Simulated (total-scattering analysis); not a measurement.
# From S(Q) to G(r): range and window, shown on amorphous Si

Amorphous Si at 300 K, in a periodic box of 500 atoms; classical molecular dynamics, modified Tersoff potential (Kumagai, Izumi, Hara and Sakai, Comput. Mater. Sci. 39, 457 (2007)). The density is 2.52 g/cm³. All curves are averages over 8.0 ps. How it was made: 500 atoms placed at random at 2.4 g/cm³, melted at 2600 K for 8 ps, cooled at 1000 K/ps. So fast a quench leaves no time for crystals. In real amorphous material nearly every atom has four neighbours; what goes beyond that here comes from the fast quench and the potential.

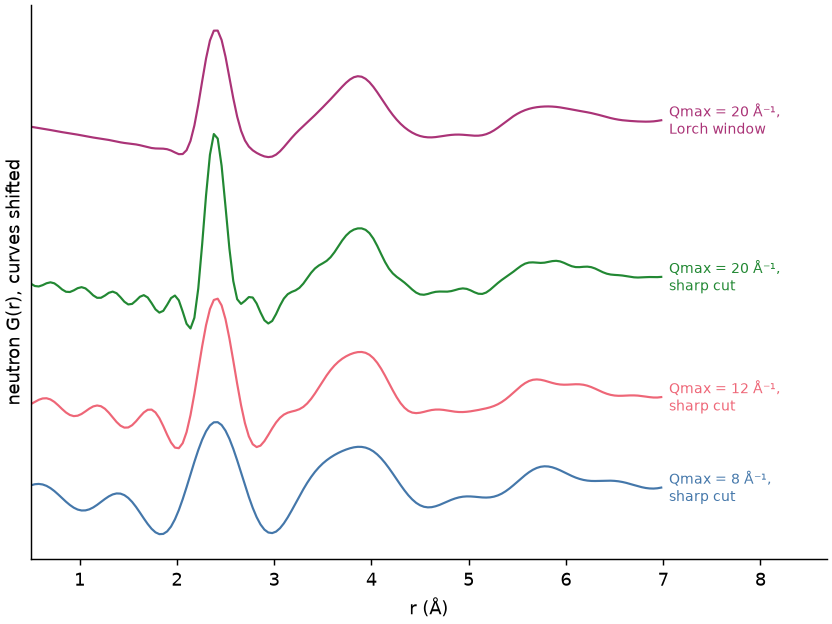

G(r) is the sine transform of Q(S(Q) − 1), and S(Q) is only known up to some Qmax. With a sharp cut and a larger Qmax narrow peaks get sharper: the one at 2.38 Å rises from 2.5 Å⁻² at 8 Å⁻¹ to 5.7 Å⁻² at 20 Å⁻¹. A sharp cut also leaves ripples where there are no pairs, well below the first peak at 2.39 Å. A Lorch window, which fades S(Q) − 1 out towards Qmax, takes most of them away and widens the peaks in return.

The run (LAMMPS, dynamics of 25365 steps in all, Si, 500 atoms) took 80 s on 1 thread of Arm Neoverse V1, shared host.
